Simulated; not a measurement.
Ir4O: single-point calculation

- system: Ir4O (slab, 5 atoms in the cell)
- method: DFT, RPBE, plane waves, PAW, PAW set soft_1, no spin polarisation

The structure derives from an entry of the Crystallography Open Database. Figures and captions count atoms from 1; the log counts them from 0 in places.

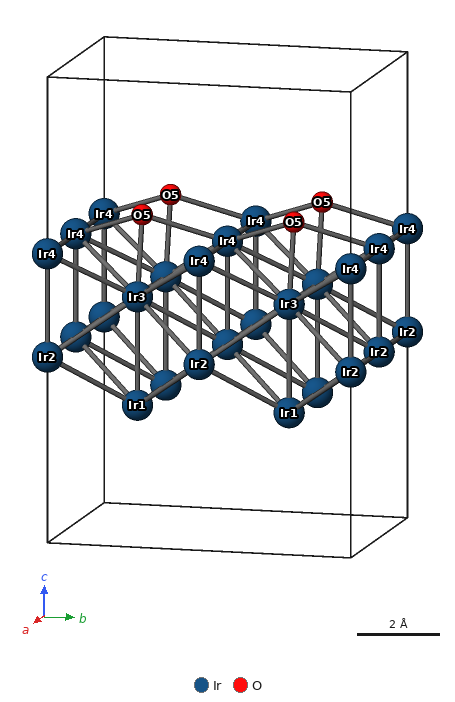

Fig. 1: The structure (ball-and-stick view of the 2 × 2 repeat of the cell, with the vacuum cut short, seen slightly off an axis; atoms are numbered from 1 in the order of the input).

## Input file
```yaml
crystal:
  lattice:
    - [2.7367600872, 0.0, 0.0]
    - [0.0, 3.8703632323, 0.0]
    - [0.0, 0.0, 19.459943373]
  atoms:
    - { symbol: Ir, position: [0.5, 0.5, 0.205550444] }
    - { symbol: Ir, position: [0.0, 0.0, 0.2758682254] }
    - { symbol: Ir, position: [0.5, 0.5, 0.3454282605] }
    - { symbol: Ir, position: [0.0, 0.0, 0.4090424736] }
    - { symbol: O, position: [0.3333333333, 0.5, 0.4470683868] }
kpoints:
  mp_grid: { grid: [10, 7, 1] }
hamiltonian:
  xc: rpbe
  pseudopotentials: { kind: paw, paw: { folder: soft_1 } }
scf:
  occupations: { method: gaussian, width: 0.1 }
output:
  forces: true
  eigenvalues: true
efield:
  axis: 3
  dipole_correction: true
  ramp_width: 0.04
```

Launched with:
```bash
dft run input.yaml --threads 2 --pin off --max-ram 6144MiB --backend cpu --events-out ev --progress --plain --runs-dir out
```

## The program's output
```
Engine: dft, aarch64-unknown-linux-gnu
Pseudopotentials: kind: paw
Pseudopotential: Ir, paw, valence charge 17, recommended cutoff 420 eV (normal), [file]
Pseudopotential: O, paw, valence charge 6, recommended cutoff 420 eV (normal), [file]
Functional definition: RPBE
  parameter kappa = 0.804
  parameter beta = 0.06672455060314922
  exchange = rpbe_x(kappa = kappa, mu = beta*pi^2/3)
  correlation = pbe_c(beta = beta)
Crystal: 5 atoms, lattice volume = 206.125 Å³
Basis set: ecut = 420 eV, 4053 PW (Γ), exchange–correlation on 40×54×270 points (8 copies of the dense FFT grid, shifted against one another)
Bands: 45, of which v1, the nominal top of the filled ones, is band 37 counted from 1 (36 counted from 0)
Symmetry: 2 space group operations
Space group: Pm (ITA 6), of the structure as read, at distance tolerance 5.9e-5 Å
k-points: 24 of 70 (time reversal used)
Non-local potential: Ir, projectors of the file, l = 0: 3, l = 1: 2, l = 2: 2, l = 3: 1
Non-local potential: O, projectors of the file, l = 0: 2, l = 1: 2, l = 2: 1
PAW form: soft (Blöchl's): semilocal exchange-correlation on the pseudo side does not see the compensation charge
PAW frozen core: Ir, regenerated for the run's functional, and the local potential with it (the file was generated under x = pbe(κ = 0.804, μ = 0.2195149727645171), c = pbe(β = 0.06672455060314922))
PAW frozen core: O, regenerated for the run's functional, and the local potential with it (the file was generated under x = pbe(κ = 0.804, μ = 0.2195149727645171), c = pbe(β = 0.06672455060314922))
PAW one-centre angular grid: Ir, 590 points (default); XC on 64 Gauss nodes
PAW one-centre angular grid: O, 110 points (default); XC on 64 Gauss nodes
Initial density: superposition of atomic densities (neutral atoms: chi_scale 0, normalization atom)
Initial wavefunctions: pseudopotential atomic-orbital guess
Functional: x = rpbe, c = pbe(β = 0.06672455060314922)
SCF iter   1: F=—  HF=-48366.375604 eV  |F-HF|=—  |Δ(HF+E_count)|=         —  Δρ=5.46e-2  dr2=7.37e0  ethr=3.10e-3  p=-0.000 e·Å  D=-1.95e-7 V/Å  ΔV_dip=0.00 eV  dr2_dipole=1.84e-2  V_vac-E_F(+/−)=6.43/6.43 eV  ⟨swp⟩=8.5  Hψ=5067  notcnv=0
efield: sawtooth ramp at fractional position 0.8063 (placed from the atoms, in the widest stretch of the axis that holds none; the zero of the levels goes with the place), width 0.0400; the density the first Hamiltonian is built on has a dipole p = -0.000 e·Å; the dipole correction subtracts the counter field D = -1.95e-7 V/Å, which shifts the + side's vacuum level by +0.00 eV against the − side's; the planar-averaged density in the ramp window peaks in size at 9.0e-7 e/Å³
preconditioner: auto → LDOS  [metal: Δε(μ)=0.005 eV  Ē_g=7.104 eV  σ=0.100 eV  W_gap=0.03  n_scr=38 (ndim 8)  ℏωp=16.8 eV  f_vac=0.606  D(μ)=8.24/eV (n_scr^D=60)  β→1.0]
SCF iter   2: F=—  HF=-48365.685429 eV  |F-HF|=—  |Δ(HF+E_count)|=   6.90e-1  Δρ=3.30e-2  dr2=3.36e0  ethr=3.10e-3  p=-0.041 e·Å  D=-3.56e-2 V/Å  ΔV_dip=0.69 eV  dr2_dipole=1.31e-1  V_vac-E_F(+/−)=5.14/4.45 eV  ⟨swp⟩=3.0  Hψ=2794  notcnv=0  defer=50
SCF iter   3: F=—  HF=-48365.051598 eV  |F-HF|=—  |Δ(HF+E_count)|=   6.34e-1  Δρ=9.38e-3  dr2=2.91e-1  ethr=3.10e-3  p=-0.019 e·Å  D=-1.65e-2 V/Å  ΔV_dip=0.32 eV  dr2_dipole=7.32e-4  V_vac-E_F(+/−)=5.65/5.33 eV  ⟨swp⟩=3.7  Hψ=2428  notcnv=0  defer=50
SCF iter   4: F=—  HF=-48364.992522 eV  |F-HF|=—  |Δ(HF+E_count)|=   5.91e-2  Δρ=2.62e-3  dr2=4.25e-2  ethr=3.94e-4  p=-0.031 e·Å  D=-2.69e-2 V/Å  ΔV_dip=0.52 eV  dr2_dipole=6.72e-3  V_vac-E_F(+/−)=5.55/5.03 eV  ⟨swp⟩=2.1  Hψ=1885  notcnv=0  defer=48
SCF iter   5: F=—  HF=-48364.992317 eV  |F-HF|=—  |Δ(HF+E_count)|=   2.05e-4  Δρ=1.05e-3  dr2=1.18e-2  ethr=5.75e-5  p=-0.032 e·Å  D=-2.84e-2 V/Å  ΔV_dip=0.55 eV  dr2_dipole=3.27e-3  V_vac-E_F(+/−)=5.51/4.96 eV  ⟨swp⟩=2.3  Hψ=1429  notcnv=0  defer=48
SCF iter   6: F=—  HF=-48364.992568 eV  |F-HF|=—  |Δ(HF+E_count)|=   2.51e-4  Δρ=4.03e-4  dr2=6.50e-4  ethr=1.59e-5  p=-0.033 e·Å  D=-2.90e-2 V/Å  ΔV_dip=0.56 eV  dr2_dipole=8.57e-5  V_vac-E_F(+/−)=5.51/4.95 eV  ⟨swp⟩=1.2  Hψ=1125  notcnv=0  defer=48
SCF iter   7: F=—  HF=-48364.992537 eV  |F-HF|=—  |Δ(HF+E_count)|=   3.10e-5  Δρ=1.05e-4  dr2=7.53e-5  ethr=8.79e-7  p=-0.033 e·Å  D=-2.89e-2 V/Å  ΔV_dip=0.56 eV  dr2_dipole=1.75e-5  V_vac-E_F(+/−)=5.51/4.94 eV  ⟨swp⟩=2.1  Hψ=1526  notcnv=0  defer=48
SCF iter   8: F=—  HF=-48364.992413 eV  |F-HF|=—  |Δ(HF+E_count)|=   1.24e-4  Δρ=2.77e-5  dr2=3.47e-6  ethr=1.02e-7  p=-0.033 e·Å  D=-2.89e-2 V/Å  ΔV_dip=0.56 eV  dr2_dipole=6.06e-7  V_vac-E_F(+/−)=5.50/4.94 eV  ⟨swp⟩=2.0  Hψ=1348  notcnv=0  defer=48
SCF iter   9: F=—  HF=-48364.992418 eV  |F-HF|=—  |Δ(HF+E_count)|=   4.56e-6  Δρ=8.86e-6  dr2=3.05e-7  ethr=4.69e-9  p=-0.033 e·Å  D=-2.89e-2 V/Å  ΔV_dip=0.56 eV  dr2_dipole=2.87e-8  V_vac-E_F(+/−)=5.50/4.94 eV  ⟨swp⟩=2.3  Hψ=1716  notcnv=0  defer=48
SCF iter  10: F=-48364.992418 eV  HF=-48364.992418 eV  |F-HF|=2.40e-8  |Δ(HF+E_count)|=   2.74e-7  Δρ=3.47e-6  dr2=5.32e-8  ethr=1.35e-10  p=-0.033 e·Å  D=-2.89e-2 V/Å  ΔV_dip=0.56 eV  dr2_dipole=8.87e-10  V_vac-E_F(+/−)=5.50/4.94 eV  ⟨swp⟩=14.7  Hψ=5268  notcnv=0
SCF 1 converged in 10 iterations: F = -48364.992418 eV  dr2 = 5.32e-8
  greatest PAW one-centre occupation: 1.000 electrons in one spin orbital (limit 2), on the Ir atom at site 2 (counted from 0), in its partial waves of l = 0
```

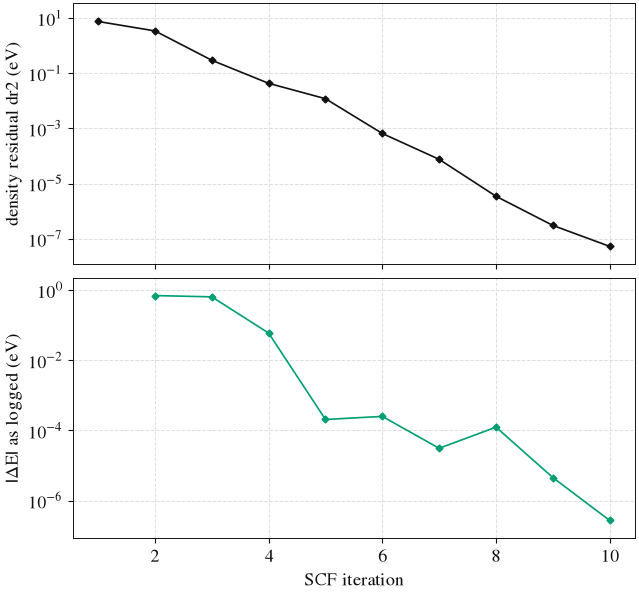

Fig. 2: Convergence of the self-consistent field: density residual dr2 and size of the energy change against the SCF iteration. The residual falls at every step.

```
SCF converged after 10 iterations
Free energy (F): -48364.992418 eV
Harris-Foulkes:  -48364.992418 eV  (|F-HF|=2.40e-8)
Internal energy: -48364.953206 eV  (E = F + TS)
E sigma→0 (E₀):  -48364.972812 eV
Entropy (-TS):   -0.039213 eV (-7.843 meV/atom)
Fermi energy:    3.746063 eV
Dipole field:    D = -0.028844 V/Å  (p = -0.032857 e·Å, saw-weighted, corrected)
Work function:   Φ+ = 5.5014 eV   Φ− = 4.9401 eV
Levels:          The Fermi level and band energies are counted from a zero that moves with the ramp; work functions are not
--- Per-component energies (eV) ---
  E_band       = -1835.004294
  E_kinetic    = 2321.350681
  E_local      = -80988.177135  (includes V_loc(G=0)·N_el)
  E_nonlocal   = 809.733748
  E_hartree    = 39146.528712
  E_xc         = -988.111591
  E_vxc        = -1110.043482  (∫ρ·V_xc dr)
  E_paw        = -37277.483256  (= ΣΔE_a)
  E_vpaw       = -1160.644283  (= ΣTr[D̂ρ^β])
  E_aug_tail   = 0.002213  (compensation charges beyond the density's cutoff)
  E_efield     = 0.000474  (sawtooth field / dipole correction)
  E_vefield    = -0.254093  (∫n·V_field dr)
  E_ewald      = 28611.349940
  E_core_change = -0.146993  (= ΣΔE_core)
  E_smearing   = -0.039213  (= −TS)
  E_closure    = 0.000000  (closes the sum)
  Σ components = -48364.992418   (vs F -48364.992418, Δ=0.00e0)
--- Forces (eV/Å), atoms counted from 1 ---
  atom   1  Ir     0.13124129     0.00000000     1.27983953
  atom   2  Ir    -0.48281514     0.00000000    -2.20353468
  atom   3  Ir    -0.19446535     0.00000000     0.10471996
  atom   4  Ir     0.88299678     0.00000000     0.59683809
  atom   5  O     -0.33695569     0.00000000     0.22210136
  max |Σ_I F_I| component: 3.57e-5 eV/Å
--- Band table (eV; the first three rows and the last of 24) ---
  k-point 0: bands = ["-89.5637", "-89.0130", "-88.7315", "-88.1573", "-46.5792", "-46.4718", "-46.0972", "-45.9046", "-45.8520", "-45.6243", "-45.6214", "-45.4718", "-45.3300", "-44.9489", "-44.9209", "-44.8643", "-15.4217", "-5.7735", "-3.5153", "-3.1894", "-2.4080", "-1.9887", "-1.8621", "-0.8399", "-0.6378", "-0.2909", "0.1184", "0.3374", "0.4874", "1.2514", "1.3531", "1.6464", "1.8740", "2.0764", "2.6900", "3.1348", "3.3257", "3.8118", "4.0221", "4.5176", "5.0167", "5.0203", "5.2391", "8.1200", "8.8629"]
  k-point 1: bands = ["-89.5634", "-89.0131", "-88.7316", "-88.1574", "-46.5904", "-46.4667", "-46.0940", "-45.9072", "-45.8379", "-45.6334", "-45.6223", "-45.4717", "-45.3319", "-44.9520", "-44.9172", "-44.8653", "-15.3804", "-5.5896", "-3.4198", "-3.4167", "-2.6675", "-2.0612", "-1.3990", "-0.9229", "-0.3860", "-0.0725", "0.0290", "0.3332", "0.5579", "1.0155", "1.0416", "1.6811", "1.7716", "2.5195", "2.7127", "3.0862", "3.3203", "3.7953", "4.1288", "4.3365", "4.8084", "5.0468", "5.5225", "7.8012", "8.2505"]
  k-point 2: bands = ["-89.5627", "-89.0132", "-88.7320", "-88.1575", "-46.6142", "-46.4555", "-46.0863", "-45.9019", "-45.8210", "-45.6523", "-45.6249", "-45.4713", "-45.3361", "-44.9569", "-44.9107", "-44.8677", "-15.2863", "-5.0909", "-3.8867", "-3.3517", "-2.6301", "-2.1299", "-1.1330", "-0.7894", "-0.2308", "-0.0514", "0.1706", "0.2381", "0.4556", "0.9242", "1.3746", "1.4513", "1.8390", "2.5927", "2.8080", "3.2907", "3.3695", "3.5319", "3.9135", "4.5070", "4.5802", "4.8895", "5.8214", "6.4730", "7.8542"]
  k-point 23: bands = ["-89.5427", "-88.9939", "-88.7127", "-88.1382", "-46.6085", "-46.4595", "-46.4238", "-45.9699", "-45.8655", "-45.8311", "-45.6697", "-45.6275", "-45.4341", "-45.2119", "-44.9302", "-44.8895", "-14.7732", "-3.5013", "-3.2242", "-2.5393", "-2.1008", "-1.7466", "-1.3544", "-0.8386", "-0.3872", "-0.3598", "-0.2442", "0.0534", "0.4932", "0.6782", "0.8369", "2.2967", "2.4398", "3.2456", "3.5150", "3.7423", "4.2824", "4.6964", "4.7628", "5.0352", "6.4691", "6.9053", "9.6878", "10.2605", "10.4113"]
```

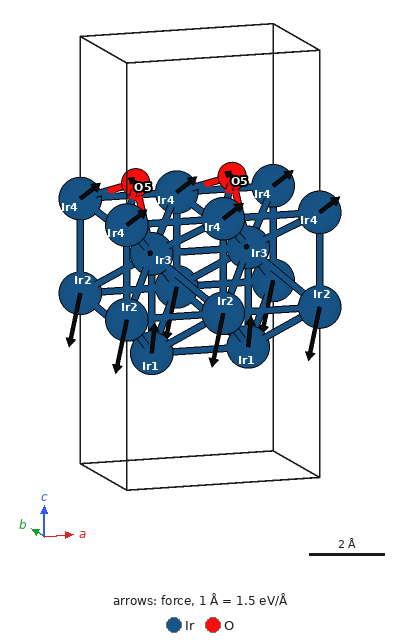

Fig. 3: Forces on the atoms as black arrows (ball-and-stick view of the 2 × 1 repeat of the cell, with the vacuum cut short, seen slightly off an axis; atoms are numbered from 1 in the order of the input). The largest act on Ir2 (2.26 eV/Å); Ir1 (1.29 eV/Å); Ir4 (1.07 eV/Å). The geometry is not a stationary point of this energy.

## Key numbers

```json
{"quantity": "outcome", "value": "converged"}
{"quantity": "electrons treated", "value": "74"}
{"quantity": "free energy", "value": "−48364.9924 eV"}
{"quantity": "Fermi energy", "value": "3.746 eV"}
{"quantity": "gap on the k-point mesh", "value": "none (metallic)"}
{"quantity": "largest force (length of the vector)", "value": "2.256 eV/Å"}
{"quantity": "hardware", "value": "2 threads of Arm Neoverse V2, 24 GiB of memory available, shared host"}
{"quantity": "wall time", "value": "8.9 s (CPU time 18 s)"}
{"quantity": "peak memory", "value": "0.48 GiB"}
```

## Notes

Settings chosen away from the usual ones: hamiltonian.xc set to rpbe (from pbe); basis.ecutwfc removed. Spin–orbit coupling is left out, which matters for Ir.
